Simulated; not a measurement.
# The crystal structure of Rb₅Bi₄

Rb₅Bi₄ in the monoclinic space group Cm, a = 13.012 Å, b = 5.761 Å, c = 11.833 Å and β = 111.7°. This is the relaxed structure, by PBEsol.

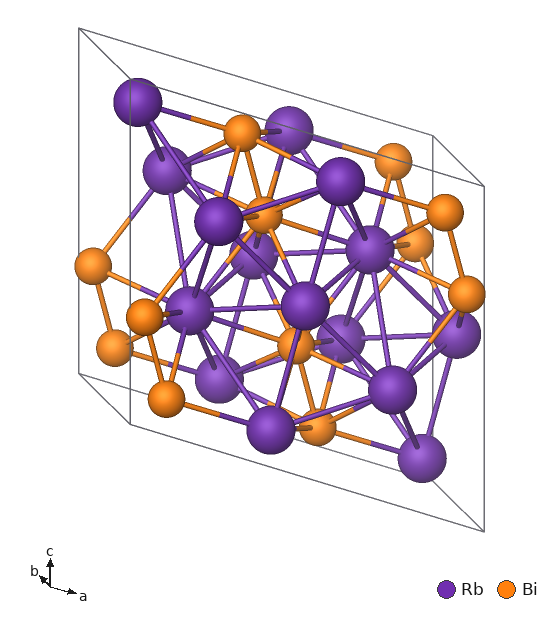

Thin lines mark the conventional cell.

Of the 10 Rb atoms in the cell, 4 have eight Rb and seven Bi neighbours, 3.83–4.87 Å away. 4 have nine Rb and six Bi neighbours, 3.86–4.87 Å away. The other 2 have eight Rb and four Bi neighbours, four at 3.72 Å and eight at 4.27–4.34 Å. Of the 8 Bi atoms in the cell, 4 have eight Rb and one Bi neighbours, 2.96–3.96 Å away, at the corners of a distorted tricapped trigonal prism. The other 4 have seven Rb and two Bi neighbours, 2.96–3.93 Å away, at the corners of a distorted tricapped trigonal prism.

With 2 formula units in a cell of 824.3 Å³ the density is 5.09 g/cm³. Whether Rb₅Bi₄ takes this structure at room conditions isn't tested here.

Cost of the run (cell relaxation, PBEsol, Rb5Bi4, 9 atoms, k-mesh 8×8×4, cutoff 420 eV): 4.1 min of wall time on 4 threads of Arm Neoverse V2, shared host.
